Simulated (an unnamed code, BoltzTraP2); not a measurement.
# Carriers in Ba2NF, part 2 of 4

How do electrons and holes move in Ba2NF? Find the band edges, their curvature and the transport coefficients against doping.

unnamed code; DFT LDA, scalar-relativistic, plane waves, PAW.

So far, gap on the ground-state mesh (eV): step 2 (a first look on a coarse mesh) 0.920; step 3 (relaxing cell and atoms, k-mesh 9×9×9, smearing width 0.02 eV) 0.775. The relaxed cell has a = 3.905, c = 19.427 Å (conventional setting).

## 5. Tight relaxation

The runs that follow take small differences, which need a base closer to rest than an ordinary relaxation gives.

Contents of input.yaml:

```yaml
crystal:
  lattice:
    - [1.9527042535, 1.1273943264, 6.4756913185]
    - [-1.9527042535, 1.1273943264, 6.4756913185]
    - [0.0, -2.2547886528, 6.4756913185]
  atoms:
    - { symbol: Ba, position: [0.7567083396, 0.7567083396, 0.7567083396] }
    - { symbol: Ba, position: [0.2432916604, 0.2432916604, 0.2432916604] }
    - { symbol: "N", position: [0.5, 0.5, 0.5] }
    - { symbol: F, position: [1.0, 0.0, 0.0] }
kpoints:
  mp_grid: { grid: [9, 9, 9] }
hamiltonian:
  xc: lda
scf:
  occupations: { method: fixed }
output:
  forces: true
  stress: true
  eigenvalues: true
  write_density: true
  write_potential: true
  elf: true
  volumetric_format: npy
relax:
  adjacent_minimum: "off"
  f_tol: 0.001
  max_steps: 60
  cell: { stress_tol: 0.01 }
```

Started as:

```bash
$ dft run input.yaml --threads 2 --pin off --max-ram 5120MiB --backend cpu --events-out ev --progress --plain --runs-dir out
```

Numbers of over 12 decimals in the logs are rounded to 6 here.

What it wrote:

```text
[...]
Crystal: 4 atoms, lattice volume = 85.536 Å³
Basis set: ecut = 420 eV, 1701 PW (Γ), FFT grids on a1−a2, a2, −a2+a3
Bands: 20, of which v1, the nominal top of the filled ones, is band 16 counted from 1 (15 counted from 0)
Symmetry: 12 space group operations
[...]
k-points: 85 of 729
[...]
SCF iter   1: F=—  HF=-12731.435522 eV  |F-HF|=—  |Δ(HF+E_count)|=         —  Δρ=1.29e-2  dr2=1.48e-1  ethr=1.77e-3  ⟨swp⟩=4.8  Hψ=8074  notcnv=0  defer=159
[...]
SCF iter   7: F=-12731.403291 eV  HF=-12731.403291 eV  |F-HF|=2.16e-8  |Δ(HF+E_count)|=   7.31e-8  Δρ=9.03e-6  dr2=9.38e-8  ethr=3.13e-10  ⟨swp⟩=9.8  Hψ=14899  notcnv=0
SCF 1 converged in 7 iterations: F = -12731.403291 eV  dr2 = 9.38e-8
[...]
relax step   1: F+E_penalty+E_count = -12731.40329141 eV  Δ(F+E_penalty+E_count) = +0.000e0 eV  max|allowed force component| = 6.294e-4 eV/Å  Δτ_max = 0.0000 Å  P = -0.013 GPa  Ω = 85.536 Å³  (7 SCF iters, dr2 threshold 1.00e-7 eV, accepted)
Crystal: 4 atoms, lattice volume = 85.483 Å³
[...]
SCF iter   6: F=-12731.403399 eV  HF=-12731.403399 eV  |F-HF|=3.64e-11  |Δ(HF+E_count)|=  3.46e-10  Δρ=4.44e-7  dr2=1.26e-10  ethr=1.46e-12  ⟨swp⟩=6.8  Hψ=11682  notcnv=0
SCF 2 converged in 6 iterations: F = -12731.403399 eV  dr2 = 1.26e-10
relax step   2: F+E_penalty+E_count = -12731.40339884 eV  Δ(F+E_penalty+E_count) = -1.074e-4 eV  max|allowed force component| = 4.012e-3 eV/Å  Δτ_max = 0.0006 Å  P = +0.021 GPa  Ω = 85.483 Å³  energy of the carried Pulay correction = +1.108e-4 eV  (6 SCF iters, dr2 threshold 4.66e-10 eV, rejected (line search))
Crystal: 4 atoms, lattice volume = 85.515 Å³
[...]
SCF iter   8: F=-12731.403337 eV  HF=-12731.403337 eV  |F-HF|=5.46e-12  |Δ(HF+E_count)|=  1.82e-12  Δρ=1.45e-8  dr2=2.02e-13  ethr=1.00e-12  ⟨swp⟩=6.1  Hψ=9164  notcnv=0
SCF 3 converged in 8 iterations: F = -12731.403337 eV  dr2 = 2.02e-13
relax step   3: F+E_penalty+E_count = -12731.40333728 eV  Δ(F+E_penalty+E_count) = -4.588e-5 eV  max|allowed force component| = 2.206e-3 eV/Å  Δτ_max = 0.0000 Å  P = +0.006 GPa  Ω = 85.515 Å³  energy of the carried Pulay correction = +4.548e-5 eV  (8 SCF iters, accepted)
[...]
relax step   4: F+E_penalty+E_count = -12731.40333030 eV  Δ(F+E_penalty+E_count) = +6.981e-6 eV  max|allowed force component| = 3.976e-4 eV/Å  Δτ_max = 0.0002 Å  P = -0.000 GPa  Ω = 85.518 Å³  energy of the carried Pulay correction = +3.810e-5 eV  (6 SCF iters, dr2 threshold 3.04e-10 eV, accepted)
[...]
SCF iter   7: F=-12731.403278 eV  HF=-12731.403278 eV  |F-HF|=9.09e-12  |Δ(HF+E_count)|=  5.46e-12  Δρ=1.58e-8  dr2=1.50e-13  ethr=1.00e-12  ⟨swp⟩=8.6  Hψ=10359  notcnv=0
SCF 5 converged in 7 iterations: F = -12731.403278 eV  dr2 = 1.50e-13
relax step   5: F+E_penalty+E_count = -12731.40327839 eV  Δ(F+E_penalty+E_count) = +5.191e-5 eV  max|allowed force component| = 4.034e-4 eV/Å  Δτ_max = 0.0000 Å  P = -0.001 GPa  Ω = 85.518 Å³  stress off target by 3.18e-3 GPa  SCF on the basis re-selected at this cell (its energy is not comparable with the rows above)  (7 SCF iters)
[...]
SCF converged after 7 iterations
Free energy (F): -12731.403278 eV
[...]
Internal energy: -12731.403278 eV  (E = F + TS)
E sigma→0 (E₀):  -12731.403278 eV
Fermi energy:    9.391639 eV
[...]
--- Forces (eV/Å), atoms counted from 1 ---
  atom   1  Ba     0.00000000     0.00000000     0.00040340
  atom   2  Ba     0.00000000    -0.00000000    -0.00040340
  atom   3  N      0.00000000     0.00000000     0.00000000
  atom   4  F      0.00000000    -0.00000000     0.00000000
  max |Σ_I F_I| component: 4.21e-30 eV/Å
--- Stress (GPa, compression-positive) ---
       -0.000264       0.000000      -0.000000
        0.000000      -0.000264       0.000000
       -0.000000      -0.000000      -0.003177
  P = ⅓ Tr σ = -0.0012 GPa (-0.012 kbar)
--- Band table (eV; the first three rows and the last of 85) ---
  k-point 0: bands = [... 12 lower, 3.8815, 8.1459, 8.8595, 8.8595, 11.2934, 12.7667, 12.9386, 12.9386]
  k-point 1: bands = [... 12 lower, 3.9158, 8.2832, 8.7245, 8.9030, 11.7269, 12.4655, 13.0090, 13.2090]
  k-point 2: bands = [... 12 lower, 3.9276, 8.4980, 8.8670, 9.0028, 11.8546, 12.3222, 13.2082, 13.5743]
  k-point 84: bands = [... 12 lower, 3.8983, 8.1904, 8.8442, 8.8513, 11.8317, 12.1821, 13.0813, 13.7204]
--- Relaxed structure (4 steps of the walk, 3 accepted, 1 SCFs on fresh bases) ---
[...]
cell:  # Å, volume = 85.5180 Å³
    - [1.952564, 1.127313, 6.475249]
    - [-1.952564, 1.127313, 6.475249]
    - [0, -2.254627, 6.475249]
  atoms:
    - { symbol: Ba, position: [0.756701, 0.756701, 0.756701] }
    - { symbol: Ba, position: [0.243299, 0.243299, 0.243299] }
    - { symbol: N, position: [0.5, 0.5, 0.5] }
    - { symbol: F, position: [1.0, -1.1102230246251565e-16, -5.551115123125783e-17] }
```

Wall time 19 s (2 threads of Arm Neoverse V2, shared host); peak memory 0.43 GiB.

Little changed from the start: no atom moved by 0.005 Å and no cell edge by 0.1 %.

This step gave:

```yaml
pressure: -0.001235 GPa
gap_on_the_ground_state_mesh: 0.7743 eV
direct_gap_on_the_ground_state_mesh: 0.8122 eV
```

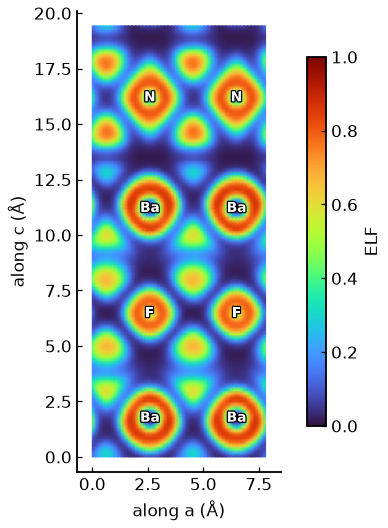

ELF in the ac plane of the conventional cell at fractional y = 0.333, with atoms of Ba and N and F within 0.2 Å of it. It is the smooth field of the valence electrons, not physical close to the nuclei.

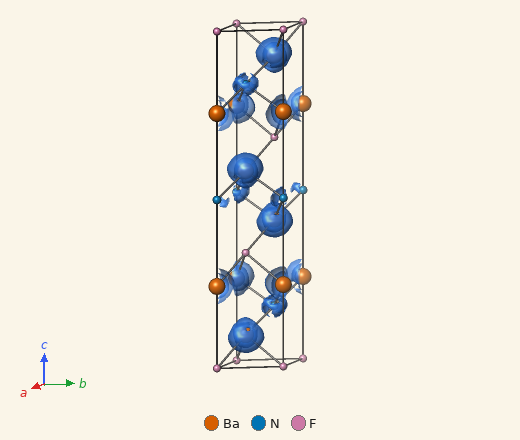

Surface of ELF = 0.81. Bonds to atoms that aren't drawn are left out.

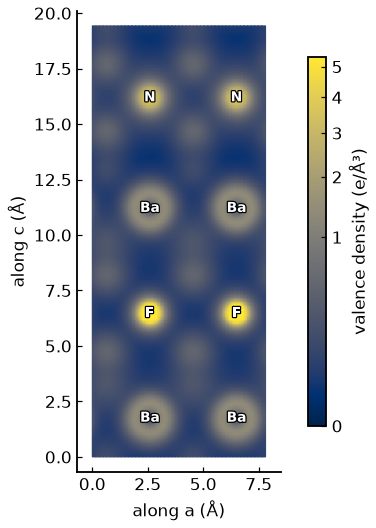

Valence density in the ac plane of the conventional cell at fractional y = 0.333, with atoms of Ba and N and F within 0.2 Å of it. It is the smooth field of the valence electrons, not physical close to the nuclei. The colour scale is stretched toward low values.

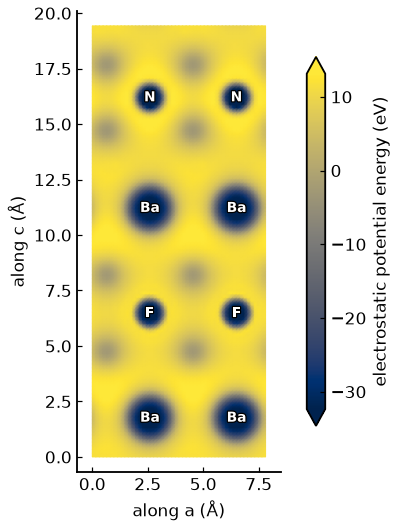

Electrostatic potential energy in the ac plane of the conventional cell at fractional y = 0.333, with atoms of Ba and N and F within 0.2 Å of it. With pseudopotentials it is smooth inside the atoms' cores, unlike the true potential.

## 6. Bands over the whole zone

Transport needs the bands over the whole zone. They are solved at fixed density on 18×18×18 points, with empty bands.

Contents of input.yaml:

```yaml
crystal:
  lattice:
    - [1.9525639864, 1.1273133432, 6.4752487995]
    - [-1.9525639864, 1.1273133432, 6.4752487995]
    - [0.0, -2.2546266864, 6.4752487995]
  atoms:
    - { symbol: Ba, position: [0.756701176, 0.756701176, 0.756701176] }
    - { symbol: Ba, position: [0.243298824, 0.243298824, 0.243298824] }
    - { symbol: "N", position: [0.5, 0.5, 0.5] }
    - { symbol: F, position: [1.0, 0.0, 0.0] }
kpoints:
  mp_grid: { grid: [9, 9, 9] }
  band_path:
    path:
      - [[0.0, 0.0, 0.0], [0.5, 0.5, 0.5], [0.81312711, 0.18687289, 0.5]]
      - [[0.5, -0.18687289, 0.18687289], [0.5, 0.0, 0.0], [0.0, 0.0, 0.0], [0.34343644, -0.34343644, 0.0]]
      - [[0.65656356, 0.0, 0.34343644], [0.5, 0.0, 0.5], [0.0, 0.0, 0.0]]
    npoints: 8
hamiltonian:
  xc: lda
scf:
  occupations: { method: gaussian, width: 0.01 }
  n_extra_bands: 10
output:
  eigenvalues: true
  boltztrap: { nscf_kmesh: [18, 18, 18] }
checkpoint:
  read: start.run
  write: ck
  compress: false
  write_wavefunctions: false
  write_every: 100000
```

What it wrote:

```text
Warning: checkpoint.read: basis.fft_grid_basis: the saved state records [[1, -1, 0], [0, 1, 0], [0, -1, 1]]; without it this run's FFT boxes would lie on [[1, 0, -1], [0, 1, -1], [0, 0, 1]]; this run lays them on the saved basis, on which the saved density and orbitals are stored
[...]
Crystal: 4 atoms, lattice volume = 85.518 Å³
Basis set: ecut = 420 eV, 1701 PW (Γ), FFT grids on a1−a2, a2, −a2+a3
Bands: 26, of which v1, the nominal top of the filled ones, is band 16 counted from 1 (15 counted from 0)
Symmetry: 12 space group operations
[...]
k-points: 85 of 729
[...]
Stability of the state it starts from, as read at its close in the unpolarized treatment: not read negative (Ritz values of 1 − χ₀K, real part plus size of imaginary part, from 1.1 to 3.1, by its mixing steps under the symmetry group of the SCF that read it)
[...]
SCF iter   7: F=-12731.403278 eV  HF=-12731.403278 eV  |F-HF|=2.91e-11  |Δ(HF+E_count)|=  1.82e-12  Δρ=2.39e-7  dr2=3.39e-11  ethr=1.00e-12  ⟨swp⟩=1.1  Hψ=4792  notcnv=0
SCF 1 converged in 7 iterations: F = -12731.403278 eV  dr2 = 3.39e-11
[...]
NSCF: frozen V_eff on 59 k-points
[...]
SCF converged after 7 iterations
Free energy (F): -12731.403278 eV
[...]
Internal energy: -12731.403278 eV  (E = F + TS)
E sigma→0 (E₀):  -12731.403278 eV
Fermi energy:    9.778807 eV
[...]
--- Band table (eV; the first three rows and the last of 85) ---
  k-point 0: bands = [... 12 lower, 3.8815, 8.1459, 8.8595, 8.8595, 11.2934, 12.7667, 12.9386, 12.9386, ... 6 higher]
  k-point 1: bands = [... 12 lower, 3.9158, 8.2832, 8.7245, 8.9030, 11.7269, 12.4655, 13.0090, 13.2090, ... 6 higher]
  k-point 2: bands = [... 12 lower, 3.9276, 8.4980, 8.8670, 9.0028, 11.8546, 12.3222, 13.2082, 13.5743, ... 6 higher]
  k-point 84: bands = [... 12 lower, 3.8983, 8.1904, 8.8442, 8.8513, 11.8317, 12.1821, 13.0813, 13.7204, ... 6 higher]
```

Elapsed: 22 s, on 2 threads; peak memory 0.76 GiB; 44 s of CPU time.

The electronic bands at the labelled points (eV, zero at the Fermi level of the run; v1 is the highest filled band, c1 the lowest empty one):

| point | v3 | v2 | v1 | c1 | c2 | c3 | c4 |
| --- | --- | --- | --- | --- | --- | --- | --- |
| Γ | -1.63 | -0.92 | -0.92 | 1.51 | 2.99 | 3.16 | 3.16 |
| T | -1.82 | -1.00 | -1.00 | 2.36 | 2.51 | 3.69 | 3.83 |
| H2 | -0.82 | -0.64 | -0.49 | 2.15 | 2.58 | 3.70 | 4.03 |
| jump to H0 | -0.82 | -0.64 | -0.49 | 2.15 | 2.58 | 3.70 | 4.03 |
| L | -1.23 | -0.63 | -0.44 | 1.49 | 2.37 | 3.77 | 4.62 |
| Γ | -1.63 | -0.92 | -0.92 | 1.51 | 2.99 | 3.16 | 3.16 |
| S0 | -0.78 | -0.66 | -0.46 | 2.16 | 2.89 | 3.33 | 4.01 |
| jump to S2 | -0.78 | -0.66 | -0.46 | 2.16 | 2.89 | 3.33 | 4.01 |
| F | -1.21 | -0.60 | -0.38 | 0.34 | 3.43 | 4.00 | 5.34 |
| Γ | -1.63 | -0.92 | -0.92 | 1.51 | 2.99 | 3.16 | 3.16 |

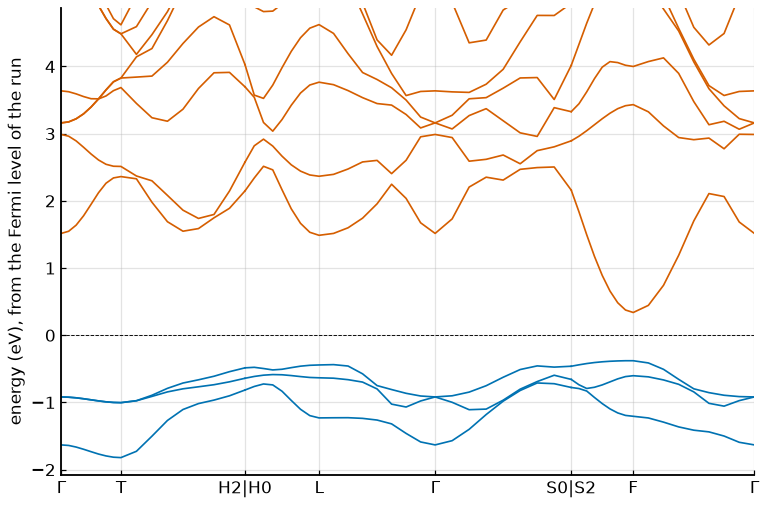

Electronic bands along the path; lines of filled and empty bands in two colours.

The path shows a direct gap of 0.72 eV (valence top at F, conduction bottom at F).

## 7. Curvature at the band edges

The curvature is taken from levels at small steps around each extremum, in 13 directions and at two step lengths.

input.yaml, the sections that differ from step 6:

```yaml
kpoints:
  mp_grid: { grid: [9, 9, 9] }
output:
  eigenvalues: true
  eigenstates:
    kpoints:
      - [0.0, -0.5, -0.5]
      - [0.002486082, -0.502486082, -0.5]
      - [0.00143534, -0.49856466, -0.50287068]
      - [0.008244543, -0.491755457, -0.491755457]
      - [0.002772864, -0.500742987, -0.502029877]
      - [0.000742987, -0.502772864, -0.497970123]
      - [0.007587697, -0.495928153, -0.494170228]
      - [-0.004071847, -0.507587697, -0.505829772]
      [... 98 more points cut here ...]
# crystal, hamiltonian, scf, checkpoint: as in step 6
```

What it wrote:

```text
[...]
Crystal: 4 atoms, lattice volume = 85.518 Å³
Basis set: ecut = 420 eV, 1701 PW (Γ), FFT grids on a1−a2, a2, −a2+a3
Bands: 26, of which v1, the nominal top of the filled ones, is band 16 counted from 1 (15 counted from 0)
Symmetry: 12 space group operations
[...]
k-points: 85 of 729
[...]
SCF iter   7: F=-12731.403278 eV  HF=-12731.403278 eV  |F-HF|=2.91e-11  |Δ(HF+E_count)|=  1.82e-12  Δρ=2.39e-7  dr2=3.39e-11  ethr=1.00e-12  ⟨swp⟩=1.1  Hψ=4792  notcnv=0
SCF 1 converged in 7 iterations: F = -12731.403278 eV  dr2 = 3.39e-11
[...]
SCF converged after 7 iterations
Free energy (F): -12731.403278 eV
[...]
Internal energy: -12731.403278 eV  (E = F + TS)
E sigma→0 (E₀):  -12731.403278 eV
Fermi energy:    9.778807 eV
[...]
--- Band table (eV; the first three rows and the last of 85) ---
  k-point 0: bands = [... 12 lower, 3.8815, 8.1459, 8.8595, 8.8595, 11.2934, 12.7667, 12.9386, 12.9386, ... 6 higher]
  k-point 1: bands = [... 12 lower, 3.9158, 8.2832, 8.7245, 8.9030, 11.7269, 12.4655, 13.0090, 13.2090, ... 6 higher]
  k-point 2: bands = [... 12 lower, 3.9276, 8.4980, 8.8670, 9.0028, 11.8546, 12.3222, 13.2082, 13.5743, ... 6 higher]
  k-point 84: bands = [... 12 lower, 3.8983, 8.1904, 8.8442, 8.8513, 11.8317, 12.1821, 13.0813, 13.7204, ... 6 higher]
```

It took 8.3 s on 2 threads; peak memory 0.43 GiB.

Numbers from this step:

```yaml
gap: 0.7174 eV
least_direct_gap_at_the_extrema: 0.7174 eV
```

Principal masses from central differences at 0.008 and 0.03 1/Å; none where several bands meet, where no mass tensor could be fitted or where the gap at the point is too small for a parabola. Band extrema:

```
      band  point  k1    k2    k3  valleys in the zone  degeneracy  E - E_VBM (eV)  direct gap there (eV)  m1 (m_e)  m2 (m_e)  m3 (m_e)  DOS mass of one valley (m_e)  conductivity mass (m_e)  non-parabolicity (1/eV)
conduction      F   0  -0.5  -0.5                    3           1          0.7174                 0.7174     0.407     0.409      1.22                         0.587                    0.524                        -
   valence      F   0  -0.5  -0.5                    3           1               0                 0.7174      1.18      3.89      18.8                          4.41                     2.58                        -
```

Cartesian directions of the cell. Directional masses, by row:

| band | point | branch from the edge | offset from the edge (eV) | m along 100 (m_e) | m along 010 (m_e) | m along 001 (m_e) | m along 110 (m_e) | m along 101 (m_e) | m along 011 (m_e) | m along 111 (m_e) |
| --- | --- | --- | --- | --- | --- | --- | --- | --- | --- | --- |
| conduction | F | 1 | 0 | 0.617 | 0.459 | 0.521 | 0.705 | 0.896 | 0.598 | 1.11 |
| valence | F | 1 | 0 | 1.71 | 4.32 | 2.89 | 1.4 | 1.55 | 2.54 | 1.28 |

Band alignment, in eV, zero at the valence-band maximum:

```csv
,energy (eV)
conduction F,0.72
valence F,0.00
```

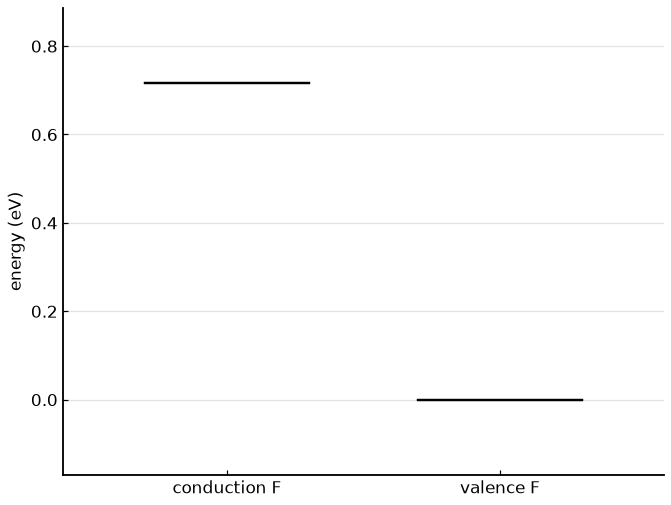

Band alignment.

The refined gap is 0.717 eV, 57 meV under the value on the ground-state mesh, which misses an extremum. Spin–orbit coupling is left out, and with these heavy atoms it can move the edges and change the masses.

(Part 2 of 4 ends here.)

[Launcher and loader lines and one remark on files are left out of these logs.]

[Logs are printed without paths, hosts, clocks, repeated set-up lines and the standing remarks that a program may print on its own settings, such as how far it seeks lower states.]

[Hosts, paths, dates, database ids (printed as entryN), source tags and the programs' standing remarks are cut or masked in the printed files.]
